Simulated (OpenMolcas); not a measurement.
# Multiconfigurational calculation for Mn³⁺

- system: Mn³⁺, among 4 point charges of −2.5 e at 1.88 Å, tetrahedron (Td), whose field is part of the energies.
- method: state-averaged SS-CASPT2, IPEA shift 0.25, imaginary shift 0.1 hartree, closed shells 3s 3p correlated, active space 4 electrons in the shell 3d, basis ANO-RCC-VDZP, DKH2 scalar Hamiltonian, spin-orbit coupling by RASSI with atomic mean-field integrals (OpenMolcas)

## Log (extracts)
```
--- CASPT2 ---
Orbital specifications:
      -----------------------

      Symmetry species                           1
                                                 a
      Frozen orbitals                            5
      Inactive orbitals                          4
      Active orbitals                            5
      Secondary orbitals                        20
      Deleted orbitals                           0
      Number of basis functions                 34
Type of calculation                        SS-CASPT2
      Fock operator                              state-specific
      IPEA shift                                 0.25
      Real shift                                 0.00
      Imaginary shift                            0.10
      The input orbitals will be transformed to quasi-canonical
Reference energy:       -1163.8612465757
      E2 (Non-variational):      -0.2634625561
      Shift correction:          -0.0000852959
      E2 (Variational):          -0.2635478520
      Total energy:           -1164.1247944277
      Residual norm:              0.0000001201
      Reference weight:           0.95931
      Contributions to the CASPT2 correlation energy
      Active & Virtual Only:         -0.0337334579
      One Inactive Excited:          -0.1280939871
      Two Inactive Excited:          -0.1016351111
Reference energy:       -1163.8612465757
      E2 (Non-variational):      -0.2635169453
      Shift correction:          -0.0000855904
      E2 (Variational):          -0.2636025357
      Total energy:           -1164.1248491114
      Residual norm:              0.0000001347
      Reference weight:           0.95929
      Contributions to the CASPT2 correlation energy
      Active & Virtual Only:         -0.0337557648
      One Inactive Excited:          -0.1281195139
      Two Inactive Excited:          -0.1016416666
::    CASPT2 Root  1     Total energy:  -1164.12479443
::    CASPT2 Root  2     Total energy:  -1164.12484911
::    CASPT2 Root  3     Total energy:  -1164.12482372
::    CASPT2 Root  4     Total energy:  -1164.11319775
::    CASPT2 Root  5     Total energy:  -1164.11330308
--- CASPT2 ---
Orbital specifications:
      -----------------------

      Symmetry species                           1
                                                 a
      Frozen orbitals                            5
      Inactive orbitals                          4
      Active orbitals                            5
      Secondary orbitals                        20
      Deleted orbitals                           0
      Number of basis functions                 34
Type of calculation                        SS-CASPT2
      Fock operator                              state-specific
      IPEA shift                                 0.25
      Real shift                                 0.00
      Imaginary shift                            0.10
      The input orbitals will be transformed to quasi-canonical
Reference energy:       -1163.7600848956
      E2 (Non-variational):      -0.2667027802
      Shift correction:          -0.0001338143
      E2 (Variational):          -0.2668365945
      Total energy:           -1164.0269214901
      Residual norm:              0.0000002433
      Reference weight:           0.95748
      Contributions to the CASPT2 correlation energy
      Active & Virtual Only:         -0.0347588699
      One Inactive Excited:          -0.1325382232
      Two Inactive Excited:          -0.0994056872
Reference energy:       -1163.7600848956
      E2 (Non-variational):      -0.2667165355
      Shift correction:          -0.0001342699
      E2 (Variational):          -0.2668508054
      Total energy:           -1164.0269357010
      Residual norm:              0.0000002445
      Reference weight:           0.95747
      Contributions to the CASPT2 correlation energy
      Active & Virtual Only:         -0.0347673906
      One Inactive Excited:          -0.1325421859
      Two Inactive Excited:          -0.0994069589
::    CASPT2 Root  1     Total energy:  -1164.02692149
::    CASPT2 Root  2     Total energy:  -1164.02693570
::    CASPT2 Root  3     Total energy:  -1164.02680798
::    CASPT2 Root  4     Total energy:  -1164.02463457
::    CASPT2 Root  5     Total energy:  -1164.02354390
::    CASPT2 Root  6     Total energy:  -1164.02363735
::    CASPT2 Root  7     Total energy:  -1164.02070531
::    CASPT2 Root  8     Total energy:  -1164.02068654
::    CASPT2 Root  9     Total energy:  -1164.02059494
::    CASPT2 Root 10     Total energy:  -1164.01661489
::    CASPT2 Root 11     Total energy:  -1164.01674292
::    CASPT2 Root 12     Total energy:  -1164.01918732
::    CASPT2 Root 13     Total energy:  -1164.01917375
::    CASPT2 Root 14     Total energy:  -1164.01918937
::    CASPT2 Root 15     Total energy:  -1164.01412083
::    CASPT2 Root 16     Total energy:  -1164.01417183
::    CASPT2 Root 17     Total energy:  -1164.01389315
::    CASPT2 Root 18     Total energy:  -1164.00761845
::    CASPT2 Root 19     Total energy:  -1164.00719168
::    CASPT2 Root 20     Total energy:  -1164.00792671
::    CASPT2 Root 21     Total energy:  -1164.00957347
::    CASPT2 Root 22     Total energy:  -1164.00585962
::    CASPT2 Root 23     Total energy:  -1164.00578808
::    CASPT2 Root 24     Total energy:  -1164.00578468
::    CASPT2 Root 25     Total energy:  -1163.99923725
::    CASPT2 Root 26     Total energy:  -1163.99949199
::    CASPT2 Root 27     Total energy:  -1163.99206208
::    CASPT2 Root 28     Total energy:  -1163.99203476
::    CASPT2 Root 29     Total energy:  -1163.99215973
::    CASPT2 Root 30     Total energy:  -1163.99365923
--- CASPT2 ---
Orbital specifications:
      -----------------------

      Symmetry species                           1
                                                 a
      Frozen orbitals                            5
      Inactive orbitals                          4
      Active orbitals                            5
      Secondary orbitals                        20
      Deleted orbitals                           0
      Number of basis functions                 34
Type of calculation                        SS-CASPT2
      Fock operator                              state-specific
      IPEA shift                                 0.25
      Real shift                                 0.00
      Imaginary shift                            0.10
      The input orbitals will be transformed to quasi-canonical
Reference energy:       -1163.7164695730
      E2 (Non-variational):      -0.2649708011
      Shift correction:          -0.0000747463
      E2 (Variational):          -0.2650455474
      Total energy:           -1163.9815151204
      Residual norm:              0.0000002297
      Reference weight:           0.96071
      Contributions to the CASPT2 correlation energy
      Active & Virtual Only:         -0.0333862236
      One Inactive Excited:          -0.1327907617
      Two Inactive Excited:          -0.0987938159
Reference energy:       -1163.7100862697
      E2 (Non-variational):      -0.2673621169
      Shift correction:          -0.0000891016
      E2 (Variational):          -0.2674512185
      Total energy:           -1163.9775374883
      Residual norm:              0.0000005400
      Reference weight:           0.95906
      Contributions to the CASPT2 correlation energy
      Active & Virtual Only:         -0.0331150665
      One Inactive Excited:          -0.1372916006
      Two Inactive Excited:          -0.0969554497
::    CASPT2 Root  1     Total energy:  -1163.98151512
::    CASPT2 Root  2     Total energy:  -1163.97753749
::    CASPT2 Root  3     Total energy:  -1163.97755823
::    CASPT2 Root  4     Total energy:  -1163.97728131
::    CASPT2 Root  5     Total energy:  -1163.97423040
::    CASPT2 Root  6     Total energy:  -1163.97401477
::    CASPT2 Root  7     Total energy:  -1163.97400658
::    CASPT2 Root  8     Total energy:  -1163.97291026
::    CASPT2 Root  9     Total energy:  -1163.97276171
::    CASPT2 Root 10     Total energy:  -1163.96701078
::    CASPT2 Root 11     Total energy:  -1163.96518074
::    CASPT2 Root 12     Total energy:  -1163.96532437
::    CASPT2 Root 13     Total energy:  -1163.96540285
::    CASPT2 Root 14     Total energy:  -1163.97542175
::    CASPT2 Root 15     Total energy:  -1163.97299525
::    CASPT2 Root 16     Total energy:  -1163.97320542
::    CASPT2 Root 17     Total energy:  -1163.97352498
::    CASPT2 Root 18     Total energy:  -1163.96453653
::    CASPT2 Root 19     Total energy:  -1163.96484865
::    CASPT2 Root 20     Total energy:  -1163.96236284
::    CASPT2 Root 21     Total energy:  -1163.96236040
::    CASPT2 Root 22     Total energy:  -1163.96259261
::    CASPT2 Root 23     Total energy:  -1163.96045960
::    CASPT2 Root 24     Total energy:  -1163.93872233
::    CASPT2 Root 25     Total energy:  -1163.93870274
::    CASPT2 Root 26     Total energy:  -1163.93879324
::    CASPT2 Root 27     Total energy:  -1163.92567949
::    CASPT2 Root 28     Total energy:  -1163.92536507
::    CASPT2 Root 29     Total energy:  -1163.91043393
::    CASPT2 Root 30     Total energy:  -1163.90683559
```

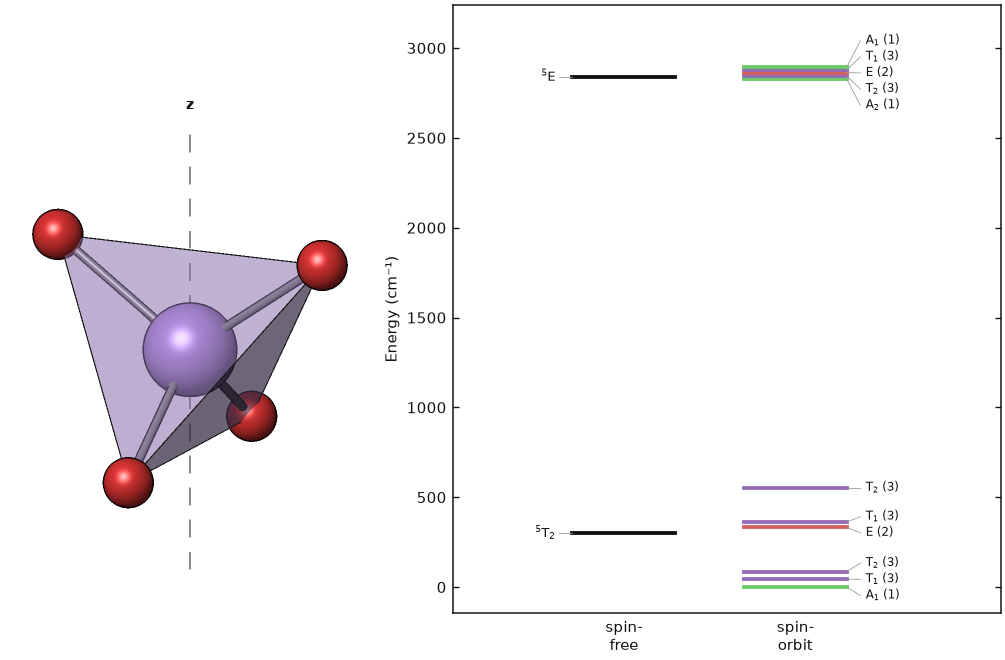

Mn³⁺ (3d⁴) among 4 point charges of −2.5 e at 1.88 Å, arranged as: tetrahedron (Td), with its levels. Labels give the representation in O, Td, D4 or D3 as the site allows (double group for half-integer spin) where it could be assigned and, in brackets, the degeneracy; spin-free states, where drawn, share the zero of the spin-orbit levels. The ground level is A₁, non-degenerate, 100 % from states of spin multiplicity 5. The next level lies at 44 cm⁻¹ (T₁). The lowest spin-free state is ⁵T₂, from the free-ion D term; of the same spin there follows at 2,540 cm⁻¹ (⁵E) above it.

## Input file
```
&GATEWAY
Coord
1

Mn 0.0 0.0 0.0
Basis=ANO-RCC-VDZP
Group=NoSym
NoMove
AngMom=0.0 0.0 0.0
AMFI
XField
4 Angstrom 0
1.085419 1.085419 1.085419 -2.500000
1.085419 -1.085419 -1.085419 -2.500000
-1.085419 1.085419 -1.085419 -2.500000
-1.085419 -1.085419 1.085419 -2.500000
&SEWARD
&RASSCF
FileOrb=start.orb
Symmetry=1
Spin=5
nActEl=4 0 0
Inactive=9
Ras2=5
CIRoot=5 5 1
SDav=5
CIMx=300
Iter=120 100
PrWF=0.3
OrbListing=Nothing
MaxOrb=0
>>> COPY $Project.JobIph JOB001
&RASSCF
FileOrb=start.orb
Symmetry=1
Spin=3
nActEl=4 0 0
Inactive=9
Ras2=5
CIRoot=45 45 1
SDav=45
CIMx=300
Iter=120 100
PrWF=0.3
OrbListing=Nothing
MaxOrb=0
>>> COPY $Project.JobIph JOB002
&RASSCF
FileOrb=start.orb
Symmetry=1
Spin=1
nActEl=4 0 0
Inactive=9
Ras2=5
CIRoot=50 50 1
SDav=50
CIMx=300
Iter=120 100
PrWF=0.3
OrbListing=Nothing
MaxOrb=0
>>> COPY $Project.JobIph JOB003
&RASSI
NrOfJobIphs=3 5 45 50
1 2 3 4 5
1 2 3 4 5 6 7 8 9 10 11 12 13 14 15 16 17 18 19 20 21 22 23 24 25 26 27
28 29 30 31 32 33 34 35 36 37 38 39 40 41 42 43 44 45
1 2 3 4 5 6 7 8 9 10 11 12 13 14 15 16 17 18 19 20 21 22 23 24 25 26 27
28 29 30 31 32 33 34 35 36 37 38 39 40 41 42 43 44 45 46 47 48 49 50
IphNames
JOB001
JOB002
JOB003
EJob
SpinOrbit
DIPRint=1.0
SOCoupling=1000.0
Subsets=2
Property=9
'ANGMOM' 1 'ANGMOM' 2 'ANGMOM' 3 'MLTPL  1' 1 'MLTPL  1' 2 'MLTPL  1' 3
'AMFI' 1 'AMFI' 2 'AMFI' 3
SOProperty=3
'ANGMOM' 1 'ANGMOM' 2 'ANGMOM' 3
>>> COPY JOB001 $Project.JobIph
&CASPT2
Multistate=5 1 2 3 4 5
NoMult
Frozen=5
IPEA=0.25
Imaginary=0.1
MaxIter=60
WThr=0.0 0.3 0.05
PrWF=0.5
NoMix
>>> COPY JOB002 $Project.JobIph
&CASPT2
Multistate=45 1 2 3 4 5 6 7 8 9 10 11 12 13 14 15 16 17 18 19 20 21 22
23 24 25 26 27 28 29 30 31 32 33 34 35 36 37 38 39 40 41 42 43 44 45
NoMult
Frozen=5
IPEA=0.25
Imaginary=0.1
MaxIter=60
WThr=0.0 0.3 0.05
PrWF=0.5
NoMix
>>> COPY JOB003 $Project.JobIph
&CASPT2
Multistate=50 1 2 3 4 5 6 7 8 9 10 11 12 13 14 15 16 17 18 19 20 21 22
23 24 25 26 27 28 29 30 31 32 33 34 35 36 37 38 39 40 41 42 43 44 45 46
47 48 49 50
NoMult
Frozen=5
IPEA=0.25
Imaginary=0.1
MaxIter=60
WThr=0.0 0.3 0.05
PrWF=0.5
NoMix
```

The file start.orb holds starting orbitals from an earlier step. A driver script formed the levels outside the program, from RASSI's spin-orbit matrix and the CASPT2 energies (for multi-state variants, the effective Hamiltonian), averaged over the components of each term or state. The log and the time are those of the CASPT2 step.

Command:
```bash
OMP_NUM_THREADS=1 MOLCAS_MEM=1689 MOLCAS_PROJECT=a pymolcas a.inp > a.log  # once for each step of the input, in one work folder
```

## Key numbers

- outcome: converged; degenerate states are split by up to 275 cm⁻¹
- energy of the lowest spin-free term: −1164.12482 hartree
- energy of the lowest spin-orbit level: −1164.12620 hartree
- CASPT2 correlation energy: −0.2636 hartree
- largest spread among components of a term: 275.4 cm⁻¹
- lowest reference weight: 0.942
- hardware: 1 CPU thread, shared host
- wall time: 5.8 s

## Remarks

The components of ³T1, which symmetry makes degenerate, are split by 275 cm⁻¹ in CASPT2, and those of 18 more by over 50 cm⁻¹. This is an artefact; the levels of such states rest on averages and are uncertain by about as much. Limits: point charges lack covalency, field too small at true ligand charges.
